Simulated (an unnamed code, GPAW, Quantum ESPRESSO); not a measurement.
# Simulated XPS, UPS and emission spectra of ZnCu2SnS4, part 2 of 8

Aim: the valence spectrum of ZnCu2SnS4 from He I to hard X-rays, and which orbitals make each feature. Spin–orbit coupling is left out of the bands throughout.

unnamed code, Quantum ESPRESSO 7.5 and GPAW 26.7.0; DFT, LDA, plane-wave PAW, default files, scalar-relativistic (the session's first sound run).

So far: Starting point; The base run.

### Step 2. The base run (continued)

Window up to 9.6 eV. Shell moments, by row:

```
element  shell  occupied states an atom  centre of occupied part (eV)  rms width of occupied part (eV)  centre up to the window's top (eV)  rms width up to the window's top (eV)
     Sn     5s                    1.283                        -8.954                            3.545                              -5.154                                  5.992
     Sn     5p                    1.974                        -6.688                            4.215                              0.2016                                  5.817
     Sn     4d                    9.991                        -22.02                            1.151                                 -22                                  1.343
     Zn     4s                   0.7756                        -7.359                            3.862                             -0.5183                                  6.326
     Zn     3d                    9.969                        -7.017                            1.064                               -6.99                                  1.204
     Cu     4s                   0.6207                        -7.396                            4.193                              0.9902                                  6.576
     Cu    4p*                   0.2337                        -2.644                            1.954                               6.422                                  2.408
     Cu     3d                     9.81                        -2.002                            1.361                               -1.91                                   1.55
      S     3s                    1.771                        -12.35                            3.021                              -10.68                                  5.665
      S     3p                    4.835                        -3.899                            2.064                              -2.495                                  3.656
     Zn    4p*                   0.2262                        -2.573                            1.823                               6.433                                   2.38
```

Shapes are the site's partial DOS without matrix elements, which overweights lines from ligand s bands. Emission peaks, by row:

```
               line  energy (eV)  height (%)
         Zn L-alpha       -7.149         100
         Cu L-alpha       -1.649         100
           S K-beta       -3.699         100
           S K-beta      -0.8994       39.92
S K-beta, E along x       -3.649       99.19
S K-beta, E along x      -0.8994       40.38
S K-beta, E along y       -3.649       99.19
S K-beta, E along y      -0.8994       40.38
S K-beta, E along z       -3.749       101.7
S K-beta, E along z      -0.8994          39
             S L2,3       -13.15         100
             S L2,3       -8.049       5.554
             S L2,3       -1.199       5.758
```

The broadened DOS, unweighted empty DOS has structure finer than the step of the table below, so its rows give means over 1 eV, whole bins alone (the curve runs from -0.974 to 8.93 eV). Peaks (eV: height): 1.3: 2.61, 3.1: 5.18, 5.7: 6.54, 6.7: 5.42.

Table of broadened DOS, unweighted empty DOS by E, zero at the valence-band maximum; means over each step:

| E (eV) | broadened DOS, unweighted empty DOS (states/eV/cell) |
| --- | --- |
| 0 | 0.0136 |
| 1 | 1.41 |
| 2 | 1.34 |
| 3 | 4.45 |
| 4 | 3.82 |
| 5 | 5.13 |
| 6 | 5.54 |
| 7 | 5.01 |
| 8 | 4.34 |

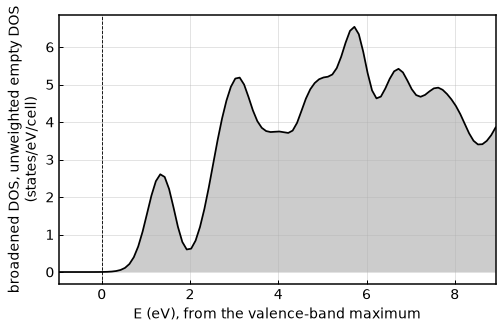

Broadened DOS, unweighted empty DOS, plotted against E.

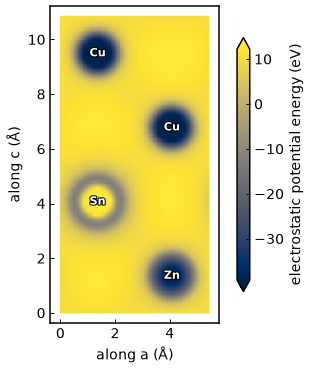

Electrostatic potential energy in the ac plane of the conventional cell at fractional y = 0.000, with atoms of Sn and Zn and Cu within 0.2 Å of it. With pseudopotentials it is smooth inside the atoms' cores, unlike the true potential. The map starts off the cell's origin, so that atoms lie inside it.

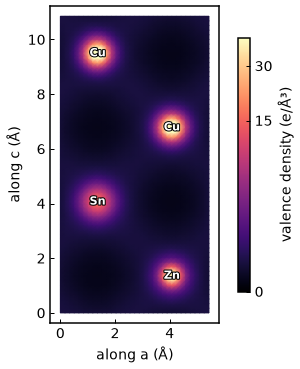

Valence density in the ac plane of the conventional cell at fractional y = 0.000, with atoms of Sn and Zn and Cu within 0.2 Å of it. It is the smooth field of the valence electrons, not physical close to the nuclei. The map starts off the cell's origin, so that atoms lie inside it. The colour scale is stretched toward low values.

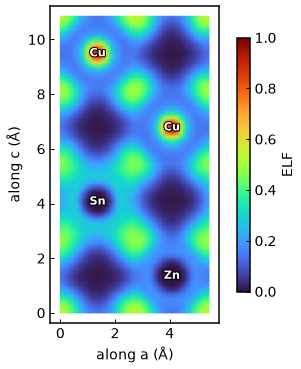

ELF in the ac plane of the conventional cell at fractional y = 0.000, with atoms of Sn and Zn and Cu within 0.2 Å of it. It is the smooth field of the valence electrons, not physical close to the nuclei. The map starts off the cell's origin, so that atoms lie inside it.

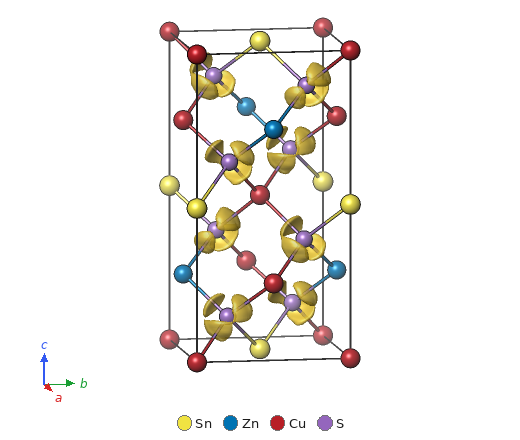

Surface of ELF = 0.85. Bonds to atoms that aren't drawn are left out.

Recipe: projected DOS times atomic cross section and asymmetry factor (unpolarised light, 45° from the beam), occupied states only, Fermi edge at 300 K, a Lorentzian width of 0.05 eV growing by 0.05 eV per eV of binding energy, and a resolution of 0.2 eV. Curves are cut 10 eV under the photon energy, above any shell that the free atom's threshold puts out of reach, or at the lower edge of the window: 11.2 eV at 21.2 eV, 23.6 eV at 100 eV, 23.6 eV at 150 eV, 23.6 eV at 1486.7 eV and 23.6 eV at 5950 eV. A star in tables and legends marks shells that hold the states left over by the projection (0.9 % of the filled ones), a stand-in for orbitals that the files don't project on. Matrix elements of the solid and inelastic losses aren't modelled, nor non-dipole terms, which matter above 3 keV.

Share of each shell in the spectrum's area (%), by photon energy:

```
shell  21.2 eV  100 eV  150 eV  1486.7 eV  5950 eV
Sn 5s      0.0     0.1     0.1        0.9      4.9
Sn 5p      1.9     0.1     0.1        0.9      3.2
Sn 4d      0.0     6.1     2.7       46.4     49.5
Zn 3d     10.6    29.5    32.2       14.9      5.8
Cu 4s      0.0     0.1     0.1        0.4      1.6
Cu 3d     43.6    53.3    54.4       21.4      7.9
 S 3s      0.0     2.5     2.5        8.1     20.4
 S 3p     43.6     8.2     7.8        6.6      5.2
```

Cross sections used, in Mb an electron:

| shell | 21.2 eV | 100 eV | 150 eV | 1486.7 eV | 5950 eV |
| --- | --- | --- | --- | --- | --- |
| Sn 5s | 0.0091 | 0.032 | 0.020 | 6.1e-4 | 4.4e-5 |
| Sn 5p | 0.64 | 0.012 | 0.0077 | 3.7e-4 | 1.7e-5 |
| Sn 4d | - | 0.20 | 0.036 | 0.0037 | 5.0e-5 |
| Zn 3d | 0.39 | 0.78 | 0.51 | 0.0011 | 5.4e-6 |
| Cu 4s | 0.027 | 0.018 | 0.011 | 2.8e-4 | 1.5e-5 |
| Cu 3d | 0.80 | 0.72 | 0.44 | 8.0e-4 | 3.7e-6 |
| S 3s | - | 0.12 | 0.067 | 9.8e-4 | 3.4e-5 |
| S 3p | 1.1 | 0.13 | 0.071 | 2.5e-4 | 2.5e-6 |

### Step 3. With a Hubbard U

This step: DFT, LDA+U, plane-wave PAW, default files, scalar-relativistic (unnamed code).

Semilocal functionals spread d and f electrons too much; a Hubbard U localises them.

Contents of input.yaml:

```yaml
crystal:
  lattice:
    - [-2.7171, 2.7171, 5.4248]
    - [2.7171, -2.7171, 5.4248]
    - [2.7171, 2.7171, -5.4248]
  atoms:
    - { symbol: Sn, position: [0.5, 0.5, 0.0] }
    - { symbol: Zn, position: [0.25, 0.75, 0.5] }
    - { symbol: Cu, position: [0.75, 0.25, 0.5] }
    - { symbol: Cu, position: [0.0, 0.0, 0.0] }
    - { symbol: S, position: [0.62799, 0.62839, 0.5128] }
    - { symbol: S, position: [0.88481, 0.37201, 0.0004] }
    - { symbol: S, position: [0.11559, 0.11519, 0.4872] }
    - { symbol: S, position: [0.37161, 0.88441, 0.9996] }
kpoints:
  mp_grid: { grid: [6, 6, 6] }
  band_path:
    path:
      - [[0.0, 0.0, 0.0], [0.0, 0.0, 0.5], [0.25, 0.25, 0.25], [0.0, 0.5, 0.0], [0.0, 0.0, 0.0], [0.5, 0.5, -0.5], [0.312717, 0.687283, -0.312717]]
      - [[-0.312717, 0.312717, 0.312717], [0.0, 0.0, 0.0]]
      - [[0.0, 0.0, 0.5], [-0.125434, 0.125434, 0.5]]
      - [[0.5, 0.5, -0.125434], [0.5, 0.5, -0.5]]
    npoints: 10
scf:
  occupations: { method: fermi_dirac, width: 0.02 }
  n_extra_bands: 20
hamiltonian:
  xc: lda
  pseudopotentials: { kind: paw }
  hubbard: [{ species: Cu, l: d, u_eff: 6 }]
output:
  forces: true
  stress: true
  dos:
    projected: true
    de: 0.05
    e_range: [-30, 12]
    nscf_kmesh: { grid: [12, 12, 12] }
  fatbands: true
```

Started as:

```
dft run input.yaml --threads 4 --pin off --max-ram 8192MiB --backend cpu --events-out ev --progress --plain --runs-dir out
```

Numbers of over 12 decimals in the logs are rounded to 6 here.

Log:

```text
Sn: projections on atomic orbitals take those of the free atom [Kr] 4d10 5s2 5p2, of charge +0.00 (hamiltonian.pseudopotentials.projection_atoms); the dataset's partial waves leave at most 5.0e-6 of an orbital's norm unspanned inside its sphere
Zn: projections on atomic orbitals take those of the free atom [Ar] 3d10 4s2, of charge +0.00 (hamiltonian.pseudopotentials.projection_atoms); the dataset's partial waves leave at most 6.8e-7 of an orbital's norm unspanned inside its sphere
Cu: projections on atomic orbitals take those of the free atom [Ne] 3s2 3p6 3d10 4s1, of charge +0.00 (hamiltonian.pseudopotentials.projection_atoms); the dataset's partial waves leave at most 2.0e-6 of an orbital's norm unspanned inside its sphere
S: projections on atomic orbitals take those of the free atom [Ne] 3s2 3p4, of charge +0.00 (hamiltonian.pseudopotentials.projection_atoms); the dataset's partial waves leave at most 1.6e-7 of an orbital's norm unspanned inside its sphere
[...]
Crystal: 8 atoms, lattice volume = 160.197 Å³
Basis set: ecut = 420 eV, 3083 PW (Γ)
Bands: 64, of which v1, the nominal top of the filled ones, is band 44 counted from 1 (43 counted from 0)
Symmetry: 4 space group operations
[...]
k-points: 36 of 216 (time reversal used)
[...]
iter 1 solved again at ethr=2.06e-3 eV; its pass at ethr=3.10e-3 eV (dr2=1.82e0 eV) is discarded
[...]
SCF iter  12: F=-25718.131070 eV  HF=-25718.131070 eV  |F-HF|=1.06e-8  |Δ(HF+E_count)|=   1.67e-8  Δρ=2.68e-6  dr2=7.24e-9  ethr=1.14e-10  ⟨swp⟩=11.2  Hψ=12090  notcnv=0
SCF 1 converged in 12 iterations: F = -25718.131070 eV  dr2 = 7.24e-9
[...]
NSCF: frozen V_eff on 94 k-points
[...]
SCF converged after 12 iterations
Free energy (F): -25718.131070 eV
[...]
Internal energy: -25718.131070 eV  (E = F + TS)
E sigma→0 (E₀):  -25718.131070 eV
Fermi energy:    7.446273 eV
[...]
--- Forces (eV/Å), atoms counted from 1 ---
  atom   1  Sn    -0.00000000     0.00000000     0.00000000
  atom   2  Zn    -0.00000000    -0.00000000     0.00000000
  atom   3  Cu    -0.00000000    -0.00000000     0.00000000
  atom   4  Cu    -0.00000000    -0.00000000     0.00000000
  atom   5  S      0.10626110     0.24703334    -0.16578354
  atom   6  S     -0.24703334     0.10626110     0.16578354
  atom   7  S     -0.10626110    -0.24703334    -0.16578354
  atom   8  S      0.24703334    -0.10626110     0.16578354
  max |Σ_I F_I| component: 2.78e-17 eV/Å
--- Stress (GPa, compression-positive) ---
       -3.318771      -0.000000      -0.000000
        0.000000      -3.318771      -0.000000
       -0.000000      -0.000000      -3.400647
  P = ⅓ Tr σ = -3.3461 GPa (-33.461 kbar)
--- Band table (eV; the first three rows and the last of 36) ---
  k-point 0: bands = [... 40 lower, 4.8267, 6.9938, 6.9938, 7.0495, 7.8404, 9.6026, 10.4828, 11.3894, ... 16 higher]
  k-point 1: bands = [... 40 lower, 5.3759, 5.8671, 6.6486, 6.9194, 8.6583, 10.1737, 10.8956, 11.2497, ... 16 higher]
  k-point 2: bands = [... 40 lower, 5.5264, 5.7445, 6.1865, 6.7069, 8.8592, 10.5349, 10.7505, 11.3277, ... 16 higher]
  k-point 35: bands = [... 40 lower, 5.7048, 5.7048, 5.9619, 5.9619, 9.0005, 9.6246, 9.6246, 10.0509, ... 16 higher]
Occupation matrices written to <dir>
```

The job ended after 31 s (4 threads of AMD EPYC 9B45 (Zen 5), shared host; peak memory 2.2 GiB; 2 min of CPU time).

Numbers from this step:

- free energy: -25718.1311 eV
- Fermi energy: 7.446 eV
- pressure: -3.346 GPa
- gap on the k-mesh: 0.7909 eV
- share of occupied states in no projected shell: 0.0087 of the occupied states in the window
- gap on the path: 0.7909 eV
- least direct gap on the path: 0.7909 eV

The electronic bands at the labelled points (eV, zero at the valence-band maximum; v1 is the highest filled band, c1 the lowest empty one):

| point | v4 | v3 | v2 | v1 | c1 | c2 | c3 | c4 |
| --- | --- | --- | --- | --- | --- | --- | --- | --- |
| Γ | -2.22 | -0.06 | -0.06 | 0.00 | 0.79 | 2.55 | 3.43 | 4.34 |
| X | -1.03 | -0.82 | -0.63 | -0.51 | 1.32 | 2.83 | 3.73 | 4.72 |
| P | -0.94 | -0.88 | -0.80 | -0.68 | 1.57 | 3.37 | 3.61 | 4.05 |
| N | -1.60 | -1.41 | -1.31 | -0.66 | 2.29 | 3.71 | 3.83 | 4.80 |
| Γ | -2.22 | -0.06 | -0.06 | 0.00 | 0.79 | 2.55 | 3.43 | 4.34 |
| M | -1.34 | -1.34 | -1.09 | -1.09 | 1.95 | 2.58 | 2.58 | 3.00 |
| S | -1.83 | -1.53 | -0.84 | -0.69 | 2.20 | 3.03 | 3.68 | 4.45 |
| jump to S0 | -1.83 | -1.53 | -0.84 | -0.69 | 2.20 | 3.03 | 3.68 | 4.45 |
| Γ | -2.22 | -0.06 | -0.06 | 0.00 | 0.79 | 2.55 | 3.43 | 4.34 |
| jump to X | -1.03 | -0.82 | -0.63 | -0.51 | 1.32 | 2.83 | 3.73 | 4.72 |
| R | -1.06 | -0.94 | -0.81 | -0.72 | 1.55 | 3.04 | 4.14 | 4.45 |
| jump to G | -1.06 | -0.94 | -0.81 | -0.72 | 1.55 | 3.04 | 4.14 | 4.45 |
| M | -1.34 | -1.34 | -1.09 | -1.09 | 1.95 | 2.58 | 2.58 | 3.00 |

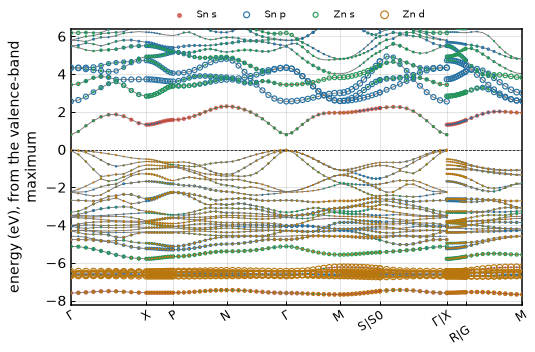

Electronic bands along the path; dots are coloured as in the legend, and their area grows with the weight.

Side by side:

| quantity | this run | base run | difference |
| --- | --- | --- | --- |
| gap on the path (eV) | 0.7909 | 0.1823 | 0.609 |
| least direct gap on the path (eV) | 0.7909 | 0.1823 | 0.609 |
| gap on the k-mesh (eV) | 0.79088 | 0.18227 | 0.609 |

The two runs differ clearly in the gap on the k-mesh: 0.791 eV against 0.182 eV.

### Step 4. With PBEsol

This step: DFT, PBEsol, plane-wave PAW, default files, scalar-relativistic (unnamed code).

The run is repeated with PBEsol on the same cell, to see how much the levels hang on the functional.

Changes to input.yaml since step 3:

```diff
@@ -27,5 +27,4 @@
 hamiltonian:
-  xc: lda
+  xc: pbesol
   pseudopotentials: { kind: paw }
-  hubbard: [{ species: Cu, l: d, u_eff: 6 }]
 output:
```

Log:

```text
[...]
Crystal: 8 atoms, lattice volume = 160.197 Å³
Basis set: ecut = 420 eV, 3083 PW (Γ), exchange–correlation on 90×90×90 points (8 copies of the dense FFT grid, shifted against one another)
Bands: 64, of which v1, the nominal top of the filled ones, is band 44 counted from 1 (43 counted from 0)
Symmetry: 4 space group operations
[...]
k-points: 36 of 216 (time reversal used)
[...]
SCF iter   1: F=—  HF=-25951.561059 eV  |F-HF|=—  |Δ(HF+E_count)|=         —  Δρ=9.03e-3  dr2=9.92e-2  ethr=1.77e-3  ⟨swp⟩=6.3  Hψ=10209  notcnv=0  defer=285
[...]
SCF iter  10: F=-25951.537097 eV  HF=-25951.537097 eV  |F-HF|=1.09e-10  |Δ(HF+E_count)|=   1.72e-7  Δρ=2.60e-6  dr2=1.17e-8  ethr=1.14e-10  ⟨swp⟩=12.4  Hψ=12289  notcnv=0
SCF 1 converged in 10 iterations: F = -25951.537097 eV  dr2 = 1.17e-8
[...]
SCF converged after 10 iterations
Free energy (F): -25951.537097 eV
[...]
Internal energy: -25951.537089 eV  (E = F + TS)
E sigma→0 (E₀):  -25951.537093 eV
Entropy (-TS):   -0.000009 eV (-0.001 meV/atom)
Fermi energy:    8.039616 eV
[...]
--- Forces (eV/Å), atoms counted from 1 ---
  atom   1  Sn    -0.00000000     0.00000000     0.00000000
  atom   2  Zn    -0.00000000    -0.00000000     0.00000000
  atom   3  Cu    -0.00000000     0.00000000     0.00000000
  atom   4  Cu    -0.00000000    -0.00000000     0.00000000
  atom   5  S      0.17182282     0.59790774    -0.21827038
  atom   6  S     -0.59790774     0.17182282     0.21827038
  atom   7  S     -0.17182282    -0.59790774    -0.21827038
  atom   8  S      0.59790774    -0.17182282     0.21827038
  max |Σ_I F_I| component: 5.55e-17 eV/Å
--- Stress (GPa, compression-positive) ---
       -1.632219       0.000000      -0.000000
       -0.000000      -1.632219      -0.000000
       -0.000000      -0.000000      -1.724925
  P = ⅓ Tr σ = -1.6631 GPa (-16.631 kbar)
--- Band table (eV; the first three rows and the last of 36) ---
  k-point 0: bands = [... 40 lower, 6.5283, 7.8438, 7.8438, 7.9243, 8.1536, 9.8572, 10.7570, 11.6642, ... 16 higher]
  k-point 1: bands = [... 40 lower, 6.6787, 7.0468, 7.6137, 7.7838, 9.0035, 10.4230, 11.1754, 11.5412, ... 16 higher]
  k-point 2: bands = [... 40 lower, 6.7834, 6.9576, 7.3074, 7.6244, 9.2094, 10.8398, 10.9967, 11.5648, ... 16 higher]
  k-point 35: bands = [... 40 lower, 6.7930, 6.8781, 7.0900, 7.0900, 9.4069, 9.8947, 9.8947, 10.2904, ... 16 higher]
```

Elapsed: 28 s, on 4 threads; peak memory 1.5 GiB.

This step gave:

| Property | Result |
| --- | --- |
| free energy | -25951.5371 eV |
| Fermi energy | 8.040 eV |
| pressure | -1.663 GPa |
| gap on the k-mesh | 0.2293 eV |
| share of occupied states in no projected shell | 0.0094 of the occupied states in the window |
| gap on the path | 0.2293 eV |
| least direct gap on the path | 0.2293 eV |

The electronic bands at the labelled points (eV, zero at the valence-band maximum; v1 is the highest filled band, c1 the lowest empty one):

| point | v4 | v3 | v2 | v1 | c1 | c2 | c3 | c4 |
| --- | --- | --- | --- | --- | --- | --- | --- | --- |
| Γ | -1.40 | -0.08 | -0.08 | 0.00 | 0.23 | 1.93 | 2.83 | 3.74 |
| X | -0.78 | -0.66 | -0.48 | -0.41 | 0.79 | 2.24 | 3.10 | 4.11 |
| P | -0.76 | -0.75 | -0.58 | -0.53 | 1.06 | 2.81 | 2.98 | 3.40 |
| N | -1.13 | -1.07 | -1.01 | -0.49 | 1.75 | 3.11 | 3.25 | 4.19 |
| Γ | -1.40 | -0.08 | -0.08 | 0.00 | 0.23 | 1.93 | 2.83 | 3.74 |
| M | -1.13 | -1.05 | -0.83 | -0.83 | 1.48 | 1.97 | 1.97 | 2.37 |
| S | -1.27 | -1.06 | -0.67 | -0.54 | 1.67 | 2.40 | 3.09 | 3.84 |
| jump to S0 | -1.27 | -1.06 | -0.67 | -0.54 | 1.67 | 2.40 | 3.09 | 3.84 |
| Γ | -1.40 | -0.08 | -0.08 | 0.00 | 0.23 | 1.93 | 2.83 | 3.74 |
| jump to X | -0.78 | -0.66 | -0.48 | -0.41 | 0.79 | 2.24 | 3.10 | 4.11 |
| R | -0.81 | -0.71 | -0.65 | -0.58 | 1.02 | 2.45 | 3.52 | 3.85 |
| jump to G | -0.81 | -0.71 | -0.65 | -0.58 | 1.02 | 2.45 | 3.52 | 3.85 |
| M | -1.13 | -1.05 | -0.83 | -0.83 | 1.48 | 1.97 | 1.97 | 2.37 |

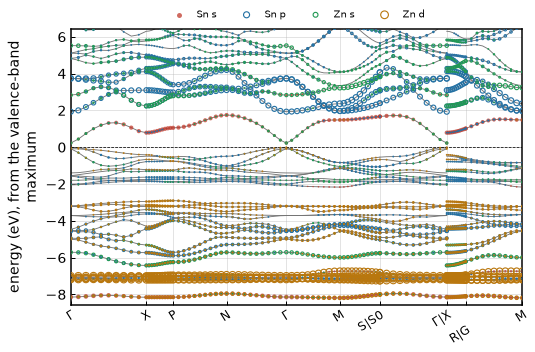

Electronic bands along the path; dots are coloured as in the legend, and their area grows with the weight.

Side by side:

| quantity | this run | base run | difference |
| --- | --- | --- | --- |
| gap on the path (eV) | 0.2293 | 0.1823 | 0.0470 |
| least direct gap on the path (eV) | 0.2293 | 0.1823 | 0.0470 |
| gap on the k-mesh (eV) | 0.22933 | 0.18227 | 0.0471 |

The two runs differ clearly in the gap on the k-mesh: 0.229 eV against 0.182 eV.

[end of part 2 of 8]

[Logs are printed without paths, hosts, clocks, repeated set-up lines and the standing remarks that a program may print on its own settings, such as how far it seeks lower states.]

[Hosts, paths, dates, database ids (printed as entryN), source tags and the programs' standing remarks are cut or masked in the printed files.]

[Maps of the electrostatic potential energy from the unnamed code leave out the sawtooth potential of an applied field or a dipole correction, so their vacuum need not be flat; work functions include it.]

[Peak lists hold at most the 14 tallest peaks of each spectrum; further lines can be left out.]
